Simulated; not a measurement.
## Single-point calculation, with input and output: BrF$_{5}$

The run: single-point calculation of BrF$_{5}$ (Cmc2₁, 12 atoms in the cell). Method and program: DFT PBE+D3(BJ), scalar-relativistic, plane waves, PAW, no spin polarisation.

The structure derives from a Materials Project entry. Figures and captions count atoms from 1; the log counts them from 0 in places.

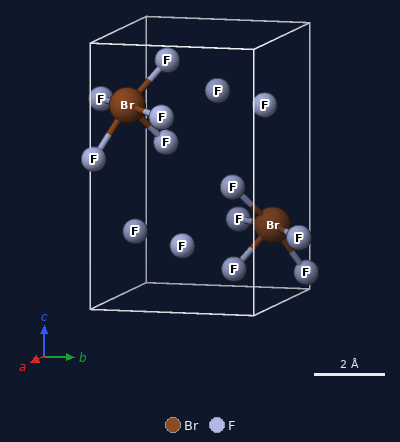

Figure 1. The structure (ball-and-stick view of the cell of the calculation, seen slightly off an axis; bonded neighbours outside the cell are drawn too). Near neighbours in the crystal (not all of them lie inside the picture): Br has 5 F at 1.73 to 1.84 Å; F has 1 Br at 1.73 to 1.84 Å.

### Key numbers

| quantity | value |
| --- | --- |
| outcome | converged |
| space group (tolerance 0.01 Å) | Cmc2₁ (36) |
| electrons treated | 84 |
| free energy | −13634.3699 eV |
| Fermi energy | 1.422 eV |
| gap on the k-point mesh | 3.64 eV |
| pressure | 3.19 GPa |
| largest force (length of the vector) | 0.436 eV/Å |
| hardware | 2 threads of INTEL XEON PLATINUM @ 2.30GHz (Emerald Rapids), 24 GiB of memory available, shared host |
| wall time | 4.9 s (CPU time 8.6 s) |
| peak memory | 0.52 GiB |

### The input
```yaml
crystal:
  lattice:
    - [3.1866600072, -3.5923732801, 0.0]
    - [3.1866600072, 3.5923732801, 0.0]
    - [0.0, 0.0, 7.73188891]
  atoms:
    - { symbol: Br, position: [0.83067583, 0.16932417, 0.7532323] }
    - { symbol: Br, position: [0.16932417, 0.83067583, 0.2532323] }
    - { symbol: F, position: [0.0934597, 0.46807501, 0.74179682] }
    - { symbol: F, position: [0.9065403, 0.53192499, 0.24179682] }
    - { symbol: F, position: [0.34524206, 0.65475794, 0.10076405] }
    - { symbol: F, position: [0.65475794, 0.34524206, 0.60076405] }
    - { symbol: F, position: [0.35133977, 0.64866023, 0.40940091] }
    - { symbol: F, position: [0.64866023, 0.35133977, 0.90940091] }
    - { symbol: F, position: [0.01604397, 0.98395603, 0.06301109] }
    - { symbol: F, position: [0.98395603, 0.01604397, 0.56301109] }
    - { symbol: F, position: [0.46807501, 0.0934597, 0.24179682] }
    - { symbol: F, position: [0.53192499, 0.9065403, 0.74179682] }
basis:
  ecutwfc: 420
kpoints:
  mp_grid: { grid: [4, 4, 4] }
hamiltonian:
  xc: pbe
  dispersion: d3bj
scf:
  occupations: { method: gaussian, width: 0.1 }
output:
  forces: true
  stress: true
  eigenvalues: true
```

Run as:
```bash
dft run input.yaml --threads 2 --pin off --max-ram 5120MiB --backend cpu --events-out ev --progress --plain --runs-dir out
```

### Output
```
Engine: dft, x86_64-unknown-linux-gnu
Pseudopotentials: kind: paw
Pseudopotential: Br, paw, valence charge 7, recommended cutoff 420 eV (normal), Br.paw
Pseudopotential: F, paw, valence charge 7, recommended cutoff 420 eV (normal), F.paw
Functional definition: PBE
  parameter kappa = 0.804
  parameter beta = 0.06672455060314922
  exchange = pbe_x(kappa = kappa, mu = beta*pi^2/3)
  correlation = pbe_c(beta = beta)
Crystal: 12 atoms, lattice volume = 177.024 Å³
Basis set: ecut = 420 eV, 3447 PW (Γ), exchange–correlation on 72×72×108 points (8 copies of the dense FFT grid, shifted against one another)
Bands: 54, of which v1, the nominal top of the filled ones, is band 42 counted from 1 (41 counted from 0)
Symmetry: 4 space group operations
Space group: Cmc21 (ITA 36), of the structure as read, at distance tolerance 5.6e-5 Å
k-points: 21 of 64 (time reversal used)
Non-local potential: Br, projectors of the file, l = 0: 2, l = 1: 2, l = 2: 2
Non-local potential: F, projectors of the file, l = 0: 2, l = 1: 2, l = 2: 1
PAW form: soft (Blöchl's): semilocal exchange-correlation on the pseudo side does not see the compensation charge
PAW one-centre angular grid: Br, 110 points (default); XC on 64 Gauss nodes
PAW one-centre angular grid: F, 110 points (default); XC on 64 Gauss nodes
Initial density: superposition of atomic densities (neutral atoms: chi_scale 0, normalization atom), corrected by the library's trained network
Initial wavefunctions: pseudopotential atomic-orbital guess
Functional: x = pbe(κ = 0.804, μ = 0.2195149727645171), c = pbe(β = 0.06672455060314922)
SCF iter   1: F=—  HF=-13634.417092 eV  |F-HF|=—  |Δ(HF+E_count)|=         —  Δρ=1.15e-2  dr2=1.81e-1  ethr=1.77e-3  ⟨swp⟩=8.1  Hψ=5887  notcnv=0  defer=26
preconditioner: auto → Resta (q_TF=auto, 2.410 Å⁻¹)  ε∞=3.3  [insulator: Δε(μ)=3.847 eV  Ē_g=16.790 eV  σ=0.100 eV  W_gap=1.00  n_scr=40 (ndim 8)  ℏωp=25.6 eV  f_vac=0.221  D(μ)=0.00/eV (n_scr^D=0)  ε∞_Penn≈3.3]
SCF iter   2: F=—  HF=-13634.378306 eV  |F-HF|=—  |Δ(HF+E_count)|=   3.88e-2  Δρ=7.00e-3  dr2=3.35e-2  ethr=2.16e-4  ⟨swp⟩=2.0  Hψ=2002  notcnv=0  defer=125
SCF iter   3: F=—  HF=-13634.371571 eV  |F-HF|=—  |Δ(HF+E_count)|=   6.73e-3  Δρ=2.76e-3  dr2=7.85e-3  ethr=3.99e-5  ⟨swp⟩=2.2  Hψ=1644  notcnv=0  defer=20
automatic band count: iteration 3 solves 49 bands in place of 54: the levels show a gap, and the empty bands left out lie too high to hold charge; the band table lists the bands solved (type scf.n_extra_bands for more)
SCF iter   4: F=—  HF=-13634.369762 eV  |F-HF|=—  |Δ(HF+E_count)|=   1.81e-3  Δρ=9.25e-4  dr2=1.05e-3  ethr=9.34e-6  ⟨swp⟩=2.9  Hψ=1960  notcnv=0  defer=20
SCF iter   5: F=—  HF=-13634.369529 eV  |F-HF|=—  |Δ(HF+E_count)|=   2.33e-4  Δρ=2.90e-4  dr2=1.35e-4  ethr=1.25e-6  ⟨swp⟩=2.1  Hψ=1680  notcnv=0  defer=20
SCF iter   6: F=—  HF=-13634.369518 eV  |F-HF|=—  |Δ(HF+E_count)|=   1.12e-5  Δρ=7.50e-5  dr2=1.41e-5  ethr=1.61e-7  ⟨swp⟩=2.3  Hψ=1780  notcnv=0  defer=20
SCF iter   7: F=—  HF=-13634.369916 eV  |F-HF|=—  |Δ(HF+E_count)|=   3.98e-4  Δρ=2.66e-5  dr2=1.08e-6  ethr=1.68e-8  ⟨swp⟩=2.0  Hψ=1573  notcnv=0  defer=20
SCF iter   8: F=—  HF=-13634.369916 eV  |F-HF|=—  |Δ(HF+E_count)|=   3.02e-7  Δρ=1.60e-5  dr2=3.18e-7  ethr=1.29e-9  ⟨swp⟩=2.1  Hψ=1767  notcnv=0  defer=20
SCF iter   9: F=-13634.369916 eV  HF=-13634.369916 eV  |F-HF|=7.14e-9  |Δ(HF+E_count)|=   3.18e-8  Δρ=3.59e-6  dr2=2.09e-8  ethr=1.19e-10  ⟨swp⟩=10.7  Hψ=4888  notcnv=0
SCF 1 converged in 9 iterations: F = -13634.369916 eV  dr2 = 2.09e-8
  greatest PAW one-centre occupation: 0.941 electrons in one spin orbital (limit 2), on the F atom at site 5 (counted from 0), in its partial waves of l = 0
```

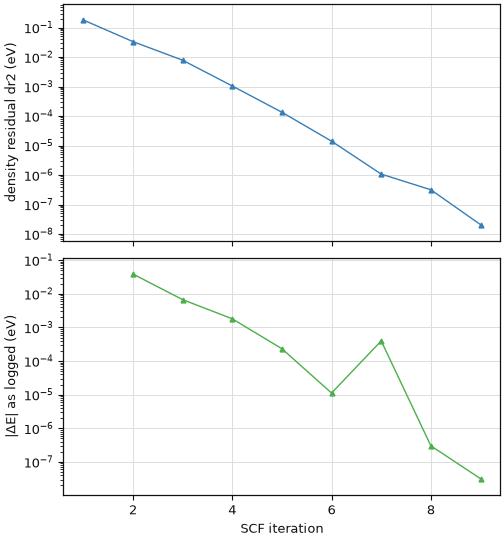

Figure 2. Convergence of the self-consistent field: density residual dr2 and size of the energy change against the SCF iteration. The residual falls at every step.

```
SCF converged after 9 iterations
Free energy (F): -13634.369916 eV
Harris-Foulkes:  -13634.369916 eV  (|F-HF|=7.14e-9)
Internal energy: -13634.369916 eV  (E = F + TS)
E sigma→0 (E₀):  -13634.369916 eV
Fermi energy:    1.421637 eV
--- Per-component energies (eV) ---
  E_band       = -703.246440
  E_kinetic    = 2309.043564
  E_local      = -7363.140374  (includes V_loc(G=0)·N_el)
  E_nonlocal   = 872.117533
  E_hartree    = 2686.541808
  E_xc         = -1311.407685
  E_vxc        = -1212.352321  (∫ρ·V_xc dr)
  E_paw        = -6498.653677  (= ΣΔE_a)
  E_vpaw       = -682.023126  (= ΣTr[D̂ρ^β])
  E_aug_tail   = 0.020251  (compensation charges beyond the density's cutoff)
  E_ewald      = -4328.111977
  E_disp       = -0.779359  (pairwise vdW)
  E_smearing   = -0.000000  (= −TS)
  E_closure    = -0.000000  (closes the sum)
  Σ components = -13634.369916   (vs F -13634.369916, Δ=0.00e0)
--- Forces (eV/Å), atoms counted from 1 ---
  atom   1  Br     0.00000000    -0.15099472     0.14106025
  atom   2  Br     0.00000000     0.15099472     0.14106025
  atom   3  F      0.36750520    -0.04362149     0.04252595
  atom   4  F     -0.36750520     0.04362149     0.04252595
  atom   5  F      0.00000000    -0.30374867    -0.31305530
  atom   6  F      0.00000000     0.30374867    -0.31305530
  atom   7  F      0.00000000    -0.21482216     0.30578431
  atom   8  F      0.00000000     0.21482216     0.30578431
  atom   9  F      0.00000000     0.25970257    -0.21883716
  atom  10  F      0.00000000    -0.25970257    -0.21883716
  atom  11  F      0.36750520     0.04362149     0.04252595
  atom  12  F     -0.36750520    -0.04362149     0.04252595
  max |Σ_I F_I| component: 7.99e-6 eV/Å
--- Stress (GPa, compression-positive) ---
        3.511417       0.000000       0.000000
        0.000000       3.016665       0.000000
        0.000000       0.000000       3.046674
  P = ⅓ Tr σ = 3.1916 GPa (31.916 kbar)
--- Band table (eV; the first three rows and the last of 21) ---
  k-point 0: bands = ["-24.8903", "-24.7978", "-22.2670", "-22.1678", "-21.9379", "-21.9310", "-21.9021", "-21.8987", "-21.2607", "-21.2395", "-14.6751", "-14.6089", "-7.2891", "-7.0769", "-6.9509", "-6.9466", "-6.8937", "-6.8092", "-3.8043", "-3.7457", "-3.6188", "-3.5634", "-3.4167", "-3.3805", "-3.3595", "-3.0476", "-2.7378", "-2.6796", "-2.3262", "-2.1829", "-2.1340", "-1.9447", "-1.8813", "-1.8636", "-1.7348", "-1.6265", "-1.5261", "-1.4994", "-1.3252", "-1.2172", "-1.2138", "-0.5033", "3.3383", "3.5115", "5.1166", "5.5264", "5.5306", "5.6203", "8.9597"]
  k-point 1: bands = ["-24.8773", "-24.8118", "-22.2509", "-22.1807", "-21.9369", "-21.9320", "-21.9023", "-21.9001", "-21.2580", "-21.2430", "-14.6646", "-14.6178", "-7.3540", "-7.2595", "-6.9427", "-6.9022", "-6.7583", "-6.7161", "-3.7760", "-3.7372", "-3.6467", "-3.6259", "-3.4257", "-3.3636", "-3.3271", "-3.0940", "-2.7027", "-2.6594", "-2.2848", "-2.1418", "-2.1231", "-1.9901", "-1.9396", "-1.9096", "-1.6891", "-1.6364", "-1.5659", "-1.5328", "-1.2934", "-1.2185", "-1.1203", "-0.6299", "3.4772", "3.5810", "5.0839", "5.3830", "5.5439", "5.6073", "9.1837"]
  k-point 2: bands = ["-24.8451", "-24.8451", "-22.2143", "-22.2143", "-21.9344", "-21.9344", "-21.9019", "-21.9019", "-21.2509", "-21.2509", "-14.6404", "-14.6404", "-7.3797", "-7.3797", "-6.9226", "-6.9226", "-6.6469", "-6.6469", "-3.7095", "-3.7095", "-3.7012", "-3.7012", "-3.4130", "-3.4130", "-3.2071", "-3.2071", "-2.6442", "-2.6442", "-2.2004", "-2.2004", "-2.0205", "-2.0205", "-2.0005", "-2.0005", "-1.6245", "-1.6245", "-1.6117", "-1.6117", "-1.2423", "-1.2423", "-0.8910", "-0.8910", "3.6411", "3.6411", "5.1370", "5.1370", "5.5757", "5.5757", "9.7935"]
  k-point 20: bands = ["-24.7956", "-24.7956", "-22.2133", "-22.2133", "-21.9569", "-21.9569", "-21.9230", "-21.9230", "-21.3090", "-21.3090", "-14.5872", "-14.5872", "-7.4714", "-7.4714", "-6.8774", "-6.8774", "-6.6697", "-6.6697", "-3.8690", "-3.8690", "-3.6202", "-3.6202", "-3.4027", "-3.4027", "-3.0279", "-3.0279", "-2.7446", "-2.7446", "-2.0711", "-2.0711", "-2.0195", "-2.0195", "-1.8043", "-1.8043", "-1.6235", "-1.6235", "-1.5820", "-1.5820", "-1.2960", "-1.2960", "-1.0101", "-1.0101", "3.6419", "3.6419", "5.1645", "5.1645", "5.5583", "5.5583", "11.8796"]
```

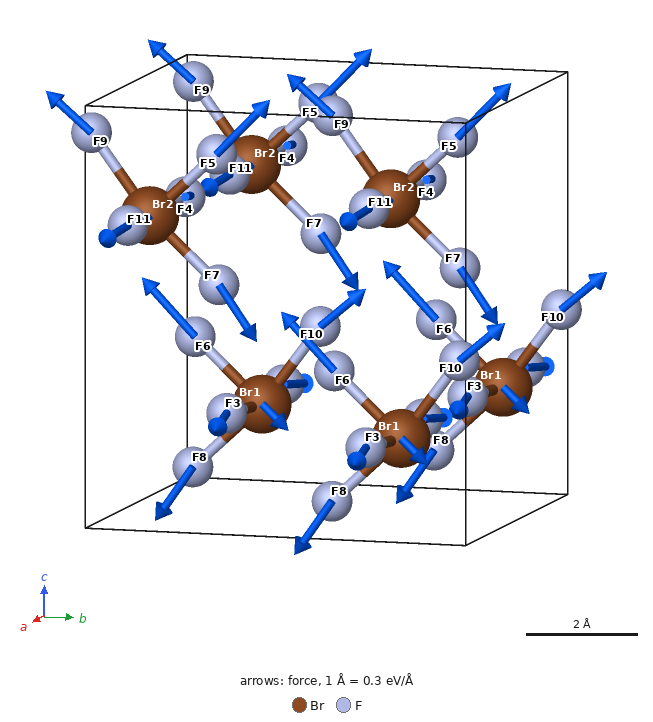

Figure 3. Forces on the atoms as blue arrows (ball-and-stick view of the cell 2 times as large as that of the calculation, set on its symmetry axes, seen slightly off an axis; atoms are numbered from 1 in the order of the input). The largest act on F5, F6 (0.44 eV/Å); F3, F4, F7, F8, F11, F12 (0.37 eV/Å); F9, F10 (0.34 eV/Å); Br1, Br2 (0.21 eV/Å). The geometry is not a stationary point of this energy.
